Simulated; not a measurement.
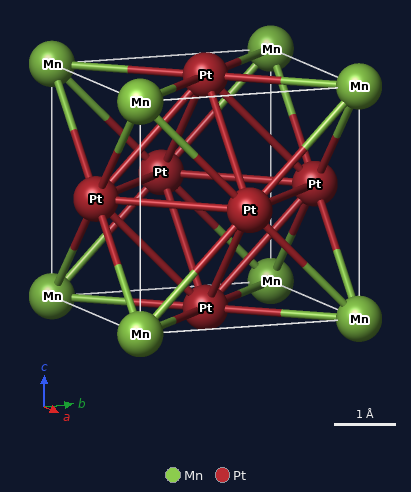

Fig. 1: The input geometry (ball-and-stick view of the cell of the calculation, seen slightly off an axis). Near neighbours in the crystal (not all of them lie inside the picture): Mn has 12 Pt at 2.76 Å; Pt has 4 Mn at 2.76 Å and 8 Pt at 2.76 Å.

**MnPt$_{3}$: single-point calculation**

System: MnPt$_{3}$ (Pm-3m, 4 atoms in the cell).
Method: DFT PBEsol, scalar-relativistic, plane waves, PAW, spin-polarised.

The structure derives from an entry of the Crystallography Open Database. Figures and captions count atoms from 1; the log counts them from 0 in places.

## The input
```yaml
crystal:
  lattice:
    - [3.9, 0.0, 0.0]
    - [0.0, 3.9, 0.0]
    - [0.0, 0.0, 3.9]
  atoms:
    - { symbol: Mn, position: [0.0, 0.0, 0.0], spin: 3.76 }
    - { symbol: Pt, position: [0.0, 0.5, 0.5], spin: 0.15 }
    - { symbol: Pt, position: [0.5, 0.0, 0.5], spin: 0.15 }
    - { symbol: Pt, position: [0.5, 0.5, 0.0], spin: 0.15 }
magnetization:
  spin_polarized: true
basis:
  ecutwfc: 420
  fft_grid_basis: typed
kpoints:
  mp_grid: { grid: [10, 10, 10] }
hamiltonian:
  xc: pbesol
  pseudopotentials: { kind: paw }
scf:
  occupations: { method: gaussian, width: 0.05 }
output:
  forces: true
  stress: true
  eigenvalues: true
  bader: true
  write_density: true
  volumetric_format: npy
  populations: true
```

Launch command:
```bash
dft run input.yaml --threads 2 --pin off --max-ram 4096MiB --backend cpu --events-out ev --progress --plain --runs-dir out
```

## The program's output
```
Engine: dft, aarch64-unknown-linux-gnu
Pseudopotentials: kind: paw
Pseudopotential: Mn, paw, valence charge 15, recommended cutoff 420 eV (normal), Mn.paw
Pseudopotential: Pt, paw, valence charge 18, recommended cutoff 420 eV (normal), Pt.paw
Functional definition: PBEsol
  exchange = pbesol_x
  correlation = pbesol_c
Crystal: 4 atoms, lattice volume = 59.319 Å³
Basis set: ecut = 420 eV, 1189 PW (Γ), exchange–correlation on 54×54×54 points (8 copies of the dense FFT grid, shifted against one another)
Bands: 44, of which v1, the nominal top of the filled ones, is band 35 counted from 1 (34 counted from 0)
Symmetry: 48 space group operations
Space group: Pm-3m (ITA 221), of the structure as read, at distance tolerance 3.9e-5 Å
Magnetic group: BNS 221.92 (UNI 1594), of the structure as read, at distance tolerance 3.9e-5 Å
k-points: 56 of 1000
Non-local potential: Mn, projectors of the file, l = 0: 3, l = 1: 2, l = 2: 3, l = 3: 1
Non-local potential: Pt, projectors of the file, l = 0: 3, l = 1: 2, l = 2: 2, l = 3: 1
PAW form: soft (Blöchl's): semilocal exchange-correlation on the pseudo side does not see the compensation charge
PAW frozen core: Mn, regenerated for the run's functional, and the local potential with it (the file was generated under x = pbe(κ = 0.804, μ = 0.2195149727645171), c = pbe(β = 0.06672455060314922))
PAW frozen core: Pt, regenerated for the run's functional, and the local potential with it (the file was generated under x = pbe(κ = 0.804, μ = 0.2195149727645171), c = pbe(β = 0.06672455060314922))
PAW one-centre angular grid: Mn, 590 points (default); XC on 64 Gauss nodes
PAW one-centre angular grid: Pt, 590 points (default); XC on 64 Gauss nodes
Initial density: superposition of atomic densities (chi_scale 0.1, normalization cell, long waves kept (reshape's long-wave potential 0.00 eV rms))
Starting moments: Σ|m| = 4.21 μB on 4 of 4 sites
Initial wavefunctions: pseudopotential atomic-orbital guess
Functional: x = pbesol(κ = 0.804, μ = 0.12345679012345678), c = pbesol(β = 0.046)
SCF iter   1: F=—  HF=-41022.728142 eV  |F-HF|=—  |Δ(HF+E_count)|=         —  Δρ=8.14e-2 (↑8.14e-2 ↓7.34e-2)  dr2=1.89e1  dr2_m=2.14e-1  M=4.349 μB ∫|m|=4.418 μB  β_m=0.30  ethr=3.10e-3  ⟨swp⟩=5.9  Hψ=15918  notcnv=0  defer=31
Mixer restart at iter 1: flushing history
preconditioner: auto → Kerker (q_TF=auto, 2.798 Å⁻¹)  [metal: Δε(μ)=0.016 eV  Ē_g=8.511 eV  σ=0.050 eV  W_gap=0.18  n_scr=26 (ndim 8)  ℏωp=29.3 eV  f_vac=0.000  D(μ)=2.69/eV (n_scr^D=26)]
spin=Collinear: Kerker preconditioning applied to the charge; magnetization (m = ρ↑ − ρ↓) channel mixes plain (no charge-response kernel on spin).
SCF iter   2: F=—  HF=-41022.494622 eV  |F-HF|=—  |Δ(HF+E_count)|=   2.34e-1  Δρ=4.88e-2 (↑4.57e-2 ↓4.88e-2)  dr2=8.15e0  dr2_m=5.63e-2  M=4.333 μB ∫|m|=4.435 μB  β_m=0.51  ethr=3.10e-3  ⟨swp⟩=2.4  Hψ=8532  notcnv=0  defer=370
SCF iter   3: F=—  HF=-41021.488682 eV  |F-HF|=—  |Δ(HF+E_count)|=    1.01e0  Δρ=1.26e-2 (↑1.26e-2 ↓1.14e-2)  dr2=6.75e-1  dr2_m=3.37e-3  M=4.274 μB ∫|m|=4.448 μB  β_m=0.58  ethr=3.10e-3  ⟨swp⟩=2.5  Hψ=8720  notcnv=0  defer=377
SCF iter   4: F=—  HF=-41021.296836 eV  |F-HF|=—  |Δ(HF+E_count)|=   1.92e-1  Δρ=9.60e-3 (↑9.34e-3 ↓9.60e-3)  dr2=1.27e-1  dr2_m=2.32e-3  M=4.200 μB ∫|m|=4.395 μB  β_m=0.76  ethr=9.78e-4  ⟨swp⟩=2.1  Hψ=6650  notcnv=0  defer=370
SCF iter   5: F=—  HF=-41021.421371 eV  |F-HF|=—  |Δ(HF+E_count)|=   1.25e-1  Δρ=5.57e-3 (↑1.86e-3 ↓5.57e-3)  dr2=2.69e-2  dr2_m=2.54e-3  M=4.178 μB ∫|m|=4.377 μB  β_m=0.88  ethr=1.84e-4  ⟨swp⟩=2.2  Hψ=8176  notcnv=0  defer=366
SCF iter   6: F=—  HF=-41021.435193 eV  |F-HF|=—  |Δ(HF+E_count)|=   1.38e-2  Δρ=2.15e-3 (↑2.15e-3 ↓5.00e-4)  dr2=1.66e-3  dr2_m=6.47e-4  M=4.188 μB ∫|m|=4.390 μB  β_m=0.94  ethr=3.90e-5  ⟨swp⟩=2.1  Hψ=9146  notcnv=0  defer=361
SCF iter   7: F=—  HF=-41021.434830 eV  |F-HF|=—  |Δ(HF+E_count)|=   3.63e-4  Δρ=3.54e-4 (↑3.54e-4 ↓2.83e-4)  dr2=1.96e-4  dr2_m=1.98e-6  M=4.186 μB ∫|m|=4.387 μB  β_m=0.93  ethr=2.40e-6  ⟨swp⟩=2.0  Hψ=7998  notcnv=0  defer=360
SCF iter   8: F=—  HF=-41021.434786 eV  |F-HF|=—  |Δ(HF+E_count)|=   4.36e-5  Δρ=7.73e-5 (↑5.34e-5 ↓7.73e-5)  dr2=7.45e-6  dr2_m=1.20e-6  M=4.185 μB ∫|m|=4.386 μB  β_m=0.97  ethr=2.84e-7  ⟨swp⟩=2.0  Hψ=6786  notcnv=0  defer=360
SCF iter   9: F=—  HF=-41021.434788 eV  |F-HF|=—  |Δ(HF+E_count)|=   2.13e-6  Δρ=5.75e-5 (↑5.75e-5 ↓1.96e-5)  dr2=9.89e-7  dr2_m=7.30e-7  M=4.185 μB ∫|m|=4.386 μB  β_m=0.91  ethr=1.08e-8  ⟨swp⟩=2.0  Hψ=6618  notcnv=0  defer=360
SCF iter  10: F=—  HF=-41021.434788 eV  |F-HF|=—  |Δ(HF+E_count)|=   7.42e-8  Δρ=9.58e-6 (↑9.58e-6 ↓5.20e-6)  dr2=1.48e-7  dr2_m=6.02e-9  M=4.185 μB ∫|m|=4.386 μB  β_m=0.96  ethr=1.43e-9  ⟨swp⟩=2.4  Hψ=7576  notcnv=0  defer=360
SCF iter  11: F=—  HF=-41021.434788 eV  |F-HF|=—  |Δ(HF+E_count)|=   1.77e-8  Δρ=2.44e-6 (↑2.44e-6 ↓1.79e-6)  dr2=1.05e-8  dr2_m=1.59e-10  M=4.185 μB ∫|m|=4.386 μB  β_m=0.96  ethr=2.15e-10  ⟨swp⟩=2.2  Hψ=7146  notcnv=0  defer=360
SCF iter  12: F=-41021.434788 eV  HF=-41021.434788 eV  |F-HF|=1.85e-9  |Δ(HF+E_count)|=  3.35e-10  Δρ=1.04e-6 (↑1.04e-6 ↓7.28e-7)  dr2=1.98e-9  dr2_m=3.00e-11  M=4.185 μB ∫|m|=4.386 μB  ethr=1.52e-11  ⟨swp⟩=7.5  Hψ=16544  notcnv=0
SCF 1 converged in 12 iterations: F = -41021.434788 eV  dr2 = 1.98e-9
  greatest PAW one-centre occupation: 1.002 electrons in one spin orbital (limit 2), on the Mn atom at site 0 (counted from 0), in its partial waves of l = 1
```

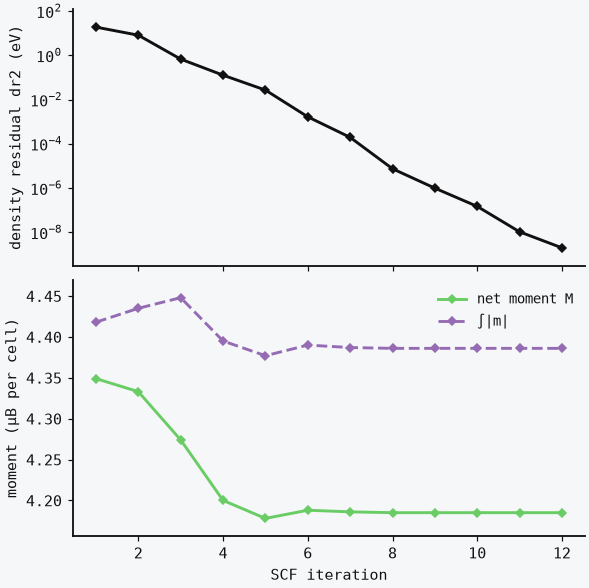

Fig. 2: Convergence of the self-consistent field: density residual dr2 and magnetic moment against the SCF iteration. The residual falls at every step. The net moment goes from 4.3 to 4.2 μB per cell.

```
SCF converged after 12 iterations
Magnetization: 4.1851 μB (36.5926 up, 32.4074 down)
Absolute magnetization: 4.3884 μB (∫|ρ↑−ρ↓|, with the PAW one-centre terms)
Spin contamination: 0.1986 ħ² per cell (⟨S²⟩ above its minimum at these occupations)
Per-site moments (μB) at R_I (Å): [(3.7339467213626194, 1.1375580342338585), (0.14173291872672644, 1.1375580342338585), (0.14173291872672655, 1.1375580342338585), (0.14173291872672708, 1.1375580342338585)]
Free energy (F): -41021.434788 eV
Harris-Foulkes:  -41021.434788 eV  (|F-HF|=1.85e-9)
Internal energy: -41021.430612 eV  (E = F + TS)
E sigma→0 (E₀):  -41021.432700 eV
Entropy (-TS):   -0.004176 eV (-1.044 meV/atom)
Fermi energy:    21.275366 eV
--- Per-component energies (eV) ---
  E_band       = -640.454603
  E_kinetic    = 2214.754000
  E_local      = -6265.231398  (includes V_loc(G=0)·N_el)
  E_nonlocal   = 855.665752
  E_hartree    = 2390.640309
  E_xc         = -893.531334
  E_vxc        = -1051.812745  (∫ρ·V_xc dr)
  E_paw        = -29222.204424  (= ΣΔE_a)
  E_vpaw       = -1175.111876  (= ΣTr[D̂ρ^β])
  E_aug_tail   = 0.000525  (compensation charges beyond the density's cutoff)
  E_ewald      = -10102.554636
  E_core_change = 1.030594  (= ΣΔE_core)
  E_smearing   = -0.004176  (= −TS)
  E_closure    = -0.000000  (closes the sum)
  Σ components = -41021.434788   (vs F -41021.434788, Δ=0.00e0)
--- Forces (eV/Å), atoms counted from 1 ---
  atom   1  Mn    -0.00000000     0.00000000     0.00000000
  atom   2  Pt     0.00000000    -0.00000000     0.00000000
  atom   3  Pt     0.00000000    -0.00000000     0.00000000
  atom   4  Pt     0.00000000    -0.00000000    -0.00000000
  max |Σ_I F_I| component: 1.37e-28 eV/Å
--- Stress (GPa, compression-positive) ---
       -4.951776       0.000000      -0.000000
       -0.000000      -4.951776       0.000000
        0.000000       0.000000      -4.951776
  P = ⅓ Tr σ = -4.9518 GPa (-49.518 kbar)
--- Band table (eV; the first three rows and the last of 112) ---
  k-point 0 ↑: bands = ["-77.2612", "-77.2252", "-77.2252", "-59.4348", "-31.6166", "-31.6166", "-31.6166", "-31.3814", "-31.3814", "-31.3814", "-31.2777", "-31.2777", "-31.2777", "-28.2939", "-28.2939", "-28.2939", "11.4496", "14.2843", "14.8906", "14.8906", "15.1031", "15.1031", "15.1031", "17.9351", "17.9351", "17.9351", "19.6923", "19.6923", "20.9120", "20.9120", "21.1067", "21.1067", "21.1067", "21.3919", "21.8569", "21.8569", "21.8569", "22.9813", "22.9813", "22.9813", "29.6304", "29.6304", "31.3899", "32.2440"]
  k-point 1 ↑: bands = ["-77.2604", "-77.2260", "-77.2252", "-59.4348", "-31.6119", "-31.6119", "-31.6087", "-31.3827", "-31.3827", "-31.3817", "-31.2862", "-31.2810", "-31.2810", "-28.2946", "-28.2941", "-28.2941", "11.5798", "14.3684", "14.9296", "14.9943", "15.1509", "15.1797", "15.1797", "17.8598", "17.9878", "17.9878", "19.6157", "19.7199", "20.6957", "20.6957", "20.7879", "20.8621", "21.1053", "21.2775", "21.4116", "21.4116", "21.8572", "22.3669", "23.7713", "23.7713", "29.5513", "29.8403", "31.6108", "32.3086"]
  k-point 2 ↑: bands = ["-77.2582", "-77.2282", "-77.2252", "-59.4348", "-31.5988", "-31.5988", "-31.5855", "-31.3870", "-31.3870", "-31.3826", "-31.3108", "-31.2897", "-31.2897", "-28.2964", "-28.2948", "-28.2948", "11.9608", "14.6005", "15.0291", "15.2893", "15.2915", "15.4077", "15.4077", "17.6505", "18.1408", "18.1408", "19.3940", "19.7626", "19.7626", "19.7992", "20.4478", "20.6608", "20.9314", "20.9314", "21.0083", "21.0593", "21.1019", "21.8581", "25.0331", "25.0331", "29.3415", "29.5985", "32.0698", "32.0698"]
  k-point 55 ↓: bands = ["-77.1415", "-77.1415", "-77.1415", "-55.4006", "-31.6423", "-31.4383", "-31.4383", "-31.4383", "-31.2108", "-31.2108", "-31.1464", "-31.1464", "-31.1464", "-24.3388", "-24.3388", "-24.3388", "14.6092", "14.6092", "14.6092", "14.7917", "17.5039", "17.5039", "17.5039", "18.5161", "18.5161", "18.5161", "19.2710", "19.2710", "20.8422", "20.9190", "20.9190", "20.9190", "21.5302", "21.5302", "21.5302", "23.2216", "23.2216", "23.2216", "23.6090", "23.6090", "27.2116", "27.2116", "27.2116", "29.5627"]
--- Löwdin populations: 4 sites ---
  site symbol       q [e]    m [muB]
     0     Mn     14.4627     3.8381
     1     Pt     17.9550     0.1350
     2     Pt     17.9550     0.1350
     3     Pt     17.9550     0.1350
  spilling = 0.009744 (of n_electrons = 69.000000)
--- Bader charges: 4 sites ---
  site symbol  charge [e]  shift [e]    m [muB]
     0     Mn      0.9981     0.0012     3.7779
     1     Pt     -0.3327     0.0004     0.1357
     2     Pt     -0.3327     0.0004     0.1357
     3     Pt     -0.3327     0.0004     0.1357
  estimated error of the sums over rays = 3.1e-4 e
```

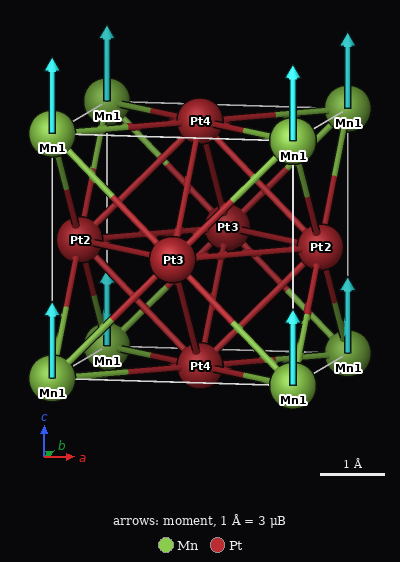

Fig. 3: Magnetic moments of the sites as teal arrows (ball-and-stick view of the cell of the calculation, seen slightly off an axis; atoms are numbered from 1 in the order of the input); small moments hardly show. The run is collinear, so the axis drawn is arbitrary. Site moments: Mn1 (3.73 μB); all 3 Pt atoms (0.14 μB). They are counted near the atoms and needn't add up to the moment of the cell.

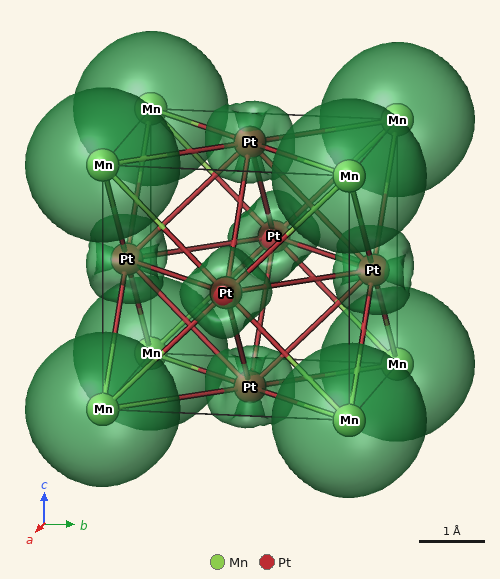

Fig. 4: Isosurface of the magnetisation density (up minus down) at +0.05 e/Å³ (green), seen slightly off an axis. Sticks mark near contacts. The outline is the cell set on symmetry axes. The cell of the calculation (4 atoms) carries 4.2 μB net. The fields are those of the smooth PAW valence density.

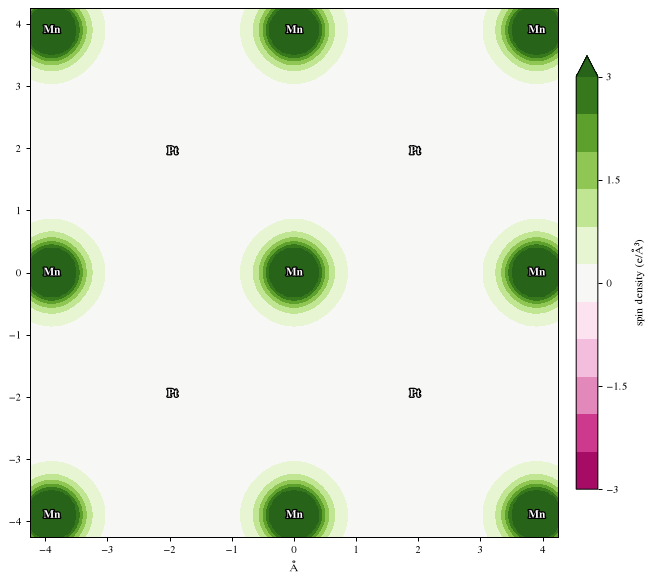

Fig. 5: Spin density (up minus down) on the (001) plane of the conventional cell. The section cuts through Mn and Pt sites. The cell of the calculation (4 atoms) carries 4.2 μB net.

## Summary

- outcome: converged
- space group (tolerance 0.01 Å): Pm-3m (221)
- electrons treated: 69
- free energy: −41021.4348 eV
- Fermi energy: 21.275 eV
- gap on the k-point mesh: none (metallic)
- net moment of the cell: 4.19 μB
- integrated absolute moment: 4.39 μB
- pressure: −4.95 GPa
- largest force (length of the vector): under 0.001 eV/Å
- hardware: 2 threads of Arm Neoverse N1, 98 GiB of memory available, shared host
- wall time: 41 s (CPU time 79 s)
- peak memory: 0.52 GiB

## Notes

Spin–orbit coupling is left out, which matters for Pt.
